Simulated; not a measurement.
# Si_Ga in Ga2O3 (C2/m), charge −1

How does the lattice of Ga2O3 (C2/m) respond to Si_Ga at charge −1, and which states lie at the filling edge? The model is a cell of 120 host atoms with 1 Ga taken out and 1 Si put in.

Calculated with an electronic-structure code; plane-wave PAW DFT, r2SCAN; relaxation and single points of a defect supercell at fixed charge in a uniform background.

### Step 1. The starting structure

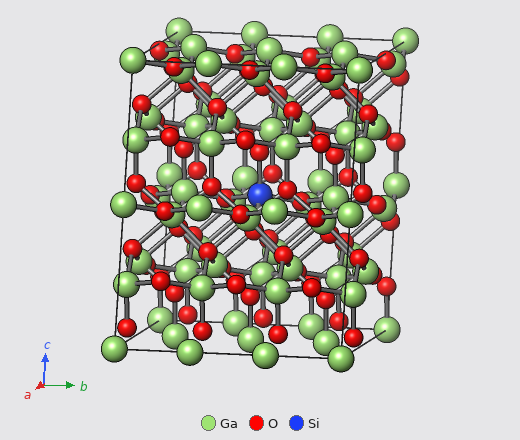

Start, viewed slightly off an axis; gallium green, oxygen red, silicon blue. Bonds to atoms that aren't drawn are left out. Some periodic images of atoms are drawn too.

The cell holds 120 atoms: 47 Ga, 72 O and 1 Si. Its edges and angles: a = 12.253 Å, b = 9.117 Å, c = 11.616 Å, α = 90.0°, β = 103.8°, γ = 90.0°. It derives from Ga2O3 (space group C2/m). Nearest the centre at fractional (0.591, 0.500, 0.397): Si48 at 0.00 Å, O78 at 1.83 Å, O90 at 1.84 Å, O50 at 1.84 Å, O56 at 1.87 Å, Ga88 at 3.04 Å, Ga8 at 3.04 Å, Ga42 at 3.28 Å. The cell carries charge −1.

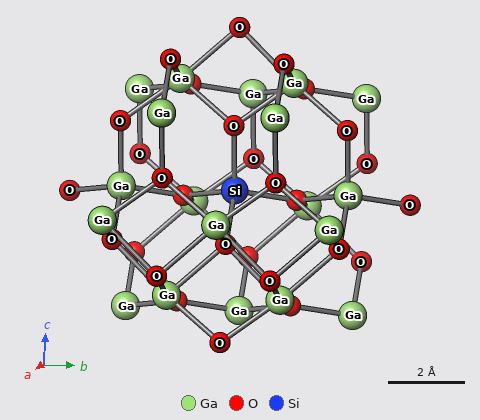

The atoms within 5 Å of the centre.

Known beforehand: the electronic dielectric constant, (4.07, 4.18, 4.18), and the static one, principal values (10.78, 10.83, 13.86), computed on the host (DFPT, PBEsol, on the r2SCAN cell), and a cell off the functional's own equilibrium shifts the ionic part.

The cell's shortest repeat is 9.1 Å.

### Step 2. Relaxing the atoms, r2SCAN

Each atom starts 0.05 Å or so off its site in a random direction: a symmetric start keeps its symmetry, and would miss off-centre moves and Jahn–Teller distortions. Forces are taken at one point at (¼, ¼, ¼). The cell holds 1 electron more than the neutral one, with a uniform background that keeps it neutral on the whole.

qm1.relax/input.yaml reads:

```yaml
crystal:
  lattice:
    - [12.25319083, 0.0, -0.00523009]
    - [0.0, 9.11688287, 0.0]
    - [-2.76692459, 0.0, 11.28190484]
  atoms:
    - { symbol: Ga, position: [0.34129147, 0.0, 0.34277278] }
    - { symbol: Ga, position: [0.84129147, 0.16666667, 0.34277278] }
[... 2 atom lines left out ...]
    - { symbol: Ga, position: [0.4094761, 0.16666667, 0.10259635] }
[... 2 atom lines left out ...]
    - { symbol: Ga, position: [0.5905239, 0.16666667, 0.39740365] }
[... 1 atom line left out ...]
    - { symbol: O, position: [0.503746, 0.0, 0.37190185] }
[... 2 atom lines left out ...]
    - { symbol: O, position: [0.32666853, 0.16666667, 0.21823812] }
[... 2 atom lines left out ...]
    - { symbol: O, position: [0.67333147, 0.16666667, 0.28176188] }
[... 2 atom lines left out ...]
    - { symbol: O, position: [0.33580996, 0.16666667, 0.44544077] }
[... 18 atom lines left out ...]
    - { symbol: O, position: [0.66419004, 0.16666667, 0.55455923] }
[... 2 atom lines left out ...]
    - { symbol: Ga, position: [0.34129147, 0.33333333, 0.34277278] }
    - { symbol: Ga, position: [0.84129147, 0.5, 0.34277278] }
[... 1 atom line left out ...]
    - { symbol: Ga, position: [0.65870853, 0.33333333, 0.15722722] }
    - { symbol: Ga, position: [0.4094761, 0.5, 0.10259635] }
[... 2 atom lines left out ...]
    - { symbol: Si, position: [0.5905239, 0.5, 0.39740365] }
[... 1 atom line left out ...]
    - { symbol: O, position: [0.503746, 0.33333333, 0.37190185] }
    - { symbol: O, position: [0.496254, 0.33333333, 0.12809815] }
[... 1 atom line left out ...]
    - { symbol: O, position: [0.32666853, 0.5, 0.21823812] }
    - { symbol: O, position: [0.82666853, 0.33333333, 0.21823812] }
[... 1 atom line left out ...]
    - { symbol: O, position: [0.67333147, 0.5, 0.28176188] }
[... 1 atom line left out ...]
    - { symbol: O, position: [0.66419004, 0.5, 0.05455923] }
    - { symbol: O, position: [0.33580996, 0.5, 0.44544077] }
    - { symbol: O, position: [0.83580996, 0.33333333, 0.44544077] }
[... 3 atom lines left out ...]
    - { symbol: Ga, position: [0.65870853, 0.33333333, 0.65722722] }
    - { symbol: Ga, position: [0.4094761, 0.5, 0.60259635] }
    - { symbol: Ga, position: [0.9094761, 0.33333333, 0.60259635] }
[... 4 atom lines left out ...]
    - { symbol: O, position: [0.496254, 0.33333333, 0.62809815] }
[... 2 atom lines left out ...]
    - { symbol: O, position: [0.82666853, 0.33333333, 0.71823812] }
[... 1 atom line left out ...]
    - { symbol: O, position: [0.67333147, 0.5, 0.78176188] }
[... 1 atom line left out ...]
    - { symbol: O, position: [0.66419004, 0.5, 0.55455923] }
[... 2 atom lines left out ...]
    - { symbol: Ga, position: [0.34129147, 0.66666667, 0.34277278] }
    - { symbol: Ga, position: [0.84129147, 0.83333333, 0.34277278] }
[... 1 atom line left out ...]
    - { symbol: Ga, position: [0.65870853, 0.66666667, 0.15722722] }
    - { symbol: Ga, position: [0.4094761, 0.83333333, 0.10259635] }
[... 2 atom lines left out ...]
    - { symbol: Ga, position: [0.5905239, 0.83333333, 0.39740365] }
[... 1 atom line left out ...]
    - { symbol: O, position: [0.503746, 0.66666667, 0.37190185] }
    - { symbol: O, position: [0.496254, 0.66666667, 0.12809815] }
[... 1 atom line left out ...]
    - { symbol: O, position: [0.32666853, 0.83333333, 0.21823812] }
    - { symbol: O, position: [0.82666853, 0.66666667, 0.21823812] }
[... 1 atom line left out ...]
    - { symbol: O, position: [0.67333147, 0.83333333, 0.28176188] }
[... 2 atom lines left out ...]
    - { symbol: O, position: [0.33580996, 0.83333333, 0.44544077] }
    - { symbol: O, position: [0.83580996, 0.66666667, 0.44544077] }
[... 3 atom lines left out ...]
    - { symbol: Ga, position: [0.65870853, 0.66666667, 0.65722722] }
[... 1 atom line left out ...]
    - { symbol: Ga, position: [0.9094761, 0.66666667, 0.60259635] }
[... 4 atom lines left out ...]
    - { symbol: O, position: [0.496254, 0.66666667, 0.62809815] }
[... 2 atom lines left out ...]
    - { symbol: O, position: [0.82666853, 0.66666667, 0.71823812] }
[... 3 atom lines left out ...]
    - { symbol: O, position: [0.66419004, 0.83333333, 0.55455923] }
[... 1 atom line left out ...]
    - { symbol: O, position: [0.83580996, 0.66666667, 0.94544077] }
  host:
    repeats: [1, 3, 2]
    atoms:
      - { symbol: Ga, position: [0.34129147, 0.0, 0.68554557] }
      - { symbol: Ga, position: [0.84129147, 0.5, 0.68554557] }
      # ... 18 more atoms of the perfect host
total_charge: -1
basis:
  ecutwfc: 500
  xc_grid: 2
hamiltonian:
  xc: r2scan
  pseudopotentials: { kind: paw, paw: { folder: soft_1 } }
kpoints:
  mp_grid: { grid: [1, 1, 1], shift: [0.25, 0.25, 0.25] }
scf:
  occupations: { method: fixed }
  max_iter: 80
output:
  forces: true
  charged_corrections:
    epsilon: [4.07, 4.18, 4.18]
    static_epsilon: [[11.02, 0.0, -0.83], [0.0, 10.83, 0.0], [-0.83, 0.0, 13.62]]
    defect_position: [0.590524, 0.5, 0.397404]
relax:
  f_tol: 0.02
  max_steps: 80
  random_displacement: { amplitude: 0.05, seed: 636 }
checkpoint:
  write: "../qm1.relax.run"
  compress: false
  write_wavefunctions: true
  write_every: 100000
```

Run with:

```
$ dft run input.yaml --threads 32 --pin off --max-ram 56524MiB --backend cuda --events-out ev --progress --plain --runs-dir out --max-vram 78GiB
```

Numbers of over 12 decimals in the logs are rounded to 6 here.

Output:

```text
[... repeated set-up lines and file paths are left out, and long positions are rounded to six places ...]
Engine: dft, aarch64-unknown-linux-gnu
Pseudopotentials: kind: paw
Pseudopotential: Ga, paw, valence charge 13, recommended cutoff 500 eV (meta_gga), soft_1/Ga.paw
Pseudopotential: O, paw, valence charge 6, recommended cutoff 500 eV (meta_gga), soft_1/O.paw
Pseudopotential: Si, paw, valence charge 4, recommended cutoff 500 eV (meta_gga), soft_1/Si.paw
Functional definition: r2SCAN
  parameter k0 = 0.174
  parameter k1 = 0.065
  parameter a1 = 4.9479
  exchange = r2scan_x(k0 = k0, k1 = k1, a1 = a1)
  correlation = r2scan_c
[...]
Crystal: 120 atoms, lattice volume = 1260.180 Å³
Basis set: ecut = 500 eV, 32007 PW (Γ), exchange–correlation on 180×144×180 points (8 copies of the dense FFT grid, shifted against one another)
Bands: 644, of which v1, the nominal top of the filled ones, is band 524 counted from 1 (523 counted from 0)
Symmetry: 1 space group operations
k-points: 1
Non-local potential: Ga, projectors of the file, l = 0: 2, l = 1: 2, l = 2: 3, l = 3: 1
Non-local potential: O, projectors of the file, l = 0: 2, l = 1: 2, l = 2: 1
Non-local potential: Si, projectors of the file, l = 0: 2, l = 1: 2, l = 2: 1
PAW form: soft (Blöchl's): semilocal exchange-correlation on the pseudo side does not see the compensation charge
PAW frozen core: Ga, regenerated for the run's functional (the file was generated under x = pbe(κ = 0.804, μ = 0.219515), c = pbe(β = 0.066725))
PAW frozen core: O, regenerated for the run's functional (the file was generated under x = pbe(κ = 0.804, μ = 0.219515), c = pbe(β = 0.066725))
PAW frozen core: Si, regenerated for the run's functional (the file was generated under x = pbe(κ = 0.804, μ = 0.219515), c = pbe(β = 0.066725))
PAW one-centre angular grid: Ga, 590 points (default); XC on 160 Gauss nodes
PAW one-centre angular grid: O, 302 points (default); XC on 160 Gauss nodes
PAW one-centre angular grid: Si, 302 points (default); XC on 160 Gauss nodes
Initial density: superposition of atomic densities (chi_scale 0.1, normalization cell, long waves kept (reshape's long-wave potential 0.26 eV rms))
Initial wavefunctions: pseudopotential atomic-orbital guess
[...]
Functional: x = r2scan, c = r2scan; τ floored in thin density (d = 2e-4 eV/Å³)
SCF iter   1: F=—  HF=-219791.924189 eV  |F-HF|=—  |Δ(HF+E_count)|=         —  Δρ=1.27e-1  dr2=1.07e2  dr2_τ=8.01e0  ethr=3.10e-3  ⟨swp⟩=4.0  Hψ=1795  notcnv=0  defer=115
preconditioner: auto → Resta (q_TF=auto, 2.646 Å⁻¹)  ε∞=3.9  [insulator: Δε(μ)=0.793 eV  Ē_g=19.861 eV  n_scr=386 (ndim 8)  ℏωp=33.9 eV  f_vac=0.000  ε∞_Penn≈3.9]
SCF iter   2: F=—  HF=-219771.410723 eV  |F-HF|=—  |Δ(HF+E_count)|=    2.05e1  Δρ=5.89e-2  dr2=2.16e1  dr2_τ=8.13e-1  ethr=3.10e-3  ⟨swp⟩=2.0  Hψ=1223  notcnv=0  defer=116
[...]
SCF iter  10: F=-219767.464300 eV  HF=-219767.464302 eV  |F-HF|=1.26e-6  |Δ(HF+E_count)|=   1.59e-6  Δρ=1.52e-5  dr2=2.19e-6  dr2_τ=2.96e-7  ethr=9.54e-10  ⟨swp⟩=4.0  Hψ=1697  notcnv=0
SCF 1 converged in 10 iterations: F = -219767.464300 eV  dr2 = 2.19e-6
  greatest PAW one-centre occupation: 0.997 electrons in one spin orbital (limit 2), on the Ga atom at site 2 (counted from 0), in its partial waves of l = 2
relax step   1: F+E_penalty+E_count = -219767.46430032 eV  Δ(F+E_penalty+E_count) = +0.000e0 eV  max|allowed force component| = 4.043e0 eV/Å  Δτ_max = 0.0000 Å  (10 SCF iters, dr2 threshold 1.00e-5 eV, accepted)
[...]
iter 1 solved again at ethr=6.39e-5 eV; its pass at ethr=3.10e-3 eV (dr2=6.69e-1 eV) is discarded
SCF iter   1: F=—  HF=-219770.065342 eV  |F-HF|=—  |Δ(HF+E_count)|=         —  Δρ=1.15e-2  dr2=6.68e-1  dr2_τ=3.77e0  ethr=6.39e-5  ⟨swp⟩=2.0  Hψ=2258  notcnv=0  defer=118
SCF iter   2: F=—  HF=-219770.334409 eV  |F-HF|=—  |Δ(HF+E_count)|=   2.69e-1  Δρ=5.76e-3  dr2=1.60e-1  dr2_τ=6.58e-3  ethr=6.37e-5  ⟨swp⟩=2.0  Hψ=1055  notcnv=0  defer=118
[...]
SCF iter   6: F=-219770.332307 eV  HF=-219770.332343 eV  |F-HF|=3.65e-5  |Δ(HF+E_count)|=   2.14e-5  Δρ=7.28e-5  dr2=4.90e-5  dr2_τ=5.06e-6  ethr=9.54e-9  ⟨swp⟩=2.0  Hψ=2153  notcnv=0
SCF 2 converged in 6 iterations: F = -219770.332307 eV  dr2 = 4.90e-5
[...]
SCF 3 converged in 6 iterations: F = -219772.209650 eV  dr2 = 4.89e-5
[...]
SCF 4 converged in 6 iterations: F = -219772.490168 eV  dr2 = 5.05e-5
[...]
SCF 5 converged in 7 iterations: F = -219772.500463 eV  dr2 = 1.49e-6
[...]
SCF 6 converged in 6 iterations: F = -219772.505197 eV  dr2 = 8.10e-7
[...]
SCF 7 converged in 6 iterations: F = -219772.505272 eV  dr2 = 4.08e-8
[...]
SCF 8 converged in 2 iterations: F = -219772.505272 eV  dr2 = 1.14e-8
[...]
- { symbol: Ga, position: [0.159253, 0.500063, 0.657025] }
    - { symbol: Ga, position: [0.658238, 0.332009, 0.656937] }
    - { symbol: Ga, position: [0.408773, 0.500126, 0.602845] }
    - { symbol: Ga, position: [0.910839, 0.332998, 0.603052] }
    - { symbol: Ga, position: [0.090552, 0.333436, 0.897103] }
    - { symbol: Ga, position: [0.591539, 0.500096, 0.897503] }
    - { symbol: O, position: [0.003063, 0.500176, 0.871702] }
    - { symbol: O, position: [0.504062, 0.333838, 0.872426] }
    - { symbol: O, position: [0.496900, 0.334276, 0.626881] }
    - { symbol: O, position: [0.997111, 0.500071, 0.627898] }
    - { symbol: O, position: [0.326933, 0.500036, 0.718687] }
    - { symbol: O, position: [0.824754, 0.335372, 0.715850] }
    - { symbol: O, position: [0.173199, 0.333517, 0.781236] }
    - { symbol: O, position: [0.671290, 0.500182, 0.776563] }
    - { symbol: O, position: [0.165048, 0.333184, 0.554118] }
    - { symbol: O, position: [0.657000, 0.500087, 0.539417] }
    - { symbol: O, position: [0.335679, 0.500140, 0.945614] }
    - { symbol: O, position: [0.832920, 0.334398, 0.944443] }
    - { symbol: Ga, position: [0.338943, 0.665080, 0.341491] }
    - { symbol: Ga, position: [0.840530, 0.833979, 0.343435] }
    - { symbol: Ga, position: [0.157532, 0.832931, 0.157173] }
    - { symbol: Ga, position: [0.657135, 0.670108, 0.155763] }
    - { symbol: Ga, position: [0.408436, 0.833509, 0.101639] }
    - { symbol: Ga, position: [0.906510, 0.666085, 0.102466] }
    - { symbol: Ga, position: [0.089526, 0.667016, 0.397529] }
    - { symbol: Ga, position: [0.590916, 0.831611, 0.396886] }
    - { symbol: O, position: [0.002549, 0.833916, 0.371521] }
    - { symbol: O, position: [0.512141, 0.650386, 0.375357] }
    - { symbol: O, position: [0.496152, 0.666946, 0.130485] }
    - { symbol: O, position: [0.994470, 0.832323, 0.128172] }
    - { symbol: O, position: [0.328068, 0.831022, 0.219558] }
    - { symbol: O, position: [0.822828, 0.662964, 0.219184] }
    - { symbol: O, position: [0.172142, 0.666901, 0.281396] }
    - { symbol: O, position: [0.671884, 0.832674, 0.280612] }
    - { symbol: O, position: [0.163966, 0.666544, 0.054698] }
    - { symbol: O, position: [0.664611, 0.833839, 0.053529] }
    - { symbol: O, position: [0.341334, 0.831404, 0.444305] }
    - { symbol: O, position: [0.836121, 0.668080, 0.446434] }
    - { symbol: Ga, position: [0.340975, 0.666634, 0.842701] }
    - { symbol: Ga, position: [0.840522, 0.833720, 0.843084] }
    - { symbol: Ga, position: [0.159361, 0.833575, 0.656933] }
    - { symbol: Ga, position: [0.658188, 0.668234, 0.657065] }
    - { symbol: Ga, position: [0.409952, 0.833271, 0.603134] }
    - { symbol: Ga, position: [0.910891, 0.667264, 0.603163] }
    - { symbol: Ga, position: [0.090573, 0.666852, 0.897132] }
    - { symbol: Ga, position: [0.590201, 0.833725, 0.896359] }
    - { symbol: O, position: [0.002665, 0.833192, 0.871716] }
    - { symbol: O, position: [0.504044, 0.666368, 0.872442] }
    - { symbol: O, position: [0.496854, 0.665964, 0.626992] }
    - { symbol: O, position: [0.997033, 0.834168, 0.627938] }
    - { symbol: O, position: [0.327115, 0.833020, 0.718320] }
    - { symbol: O, position: [0.824758, 0.664749, 0.715904] }
    - { symbol: O, position: [0.173197, 0.666788, 0.781240] }
    - { symbol: O, position: [0.672868, 0.833574, 0.780552] }
    - { symbol: O, position: [0.165052, 0.666937, 0.554122] }
    - { symbol: O, position: [0.663043, 0.832549, 0.553602] }
    - { symbol: O, position: [0.334970, 0.833238, 0.944926] }
    - { symbol: O, position: [0.832953, 0.666009, 0.944463] }
```

The job ended after 11 s (1 × NVIDIA GB200 with 32 threads of Arm Neoverse V2, shared host; peak memory 2.5 GiB; 36 s of CPU time).

(Continued in part 2 of 2.)

[Logs are printed without paths, hosts, clocks, repeated set-up lines and the standing remarks that a program may print on its own settings, such as how far it seeks lower states.]

[Hosts, paths, dates, database ids (printed as entryN), source tags and the programs' standing remarks are cut or masked in the printed files.]

[A defect's name tells the site on which it was built; relaxed atoms can leave that site.]

[For some hosts the program warned that the k-mesh of the response run may be too coarse for force constants and the static dielectric constant; such warnings are not shown here.]
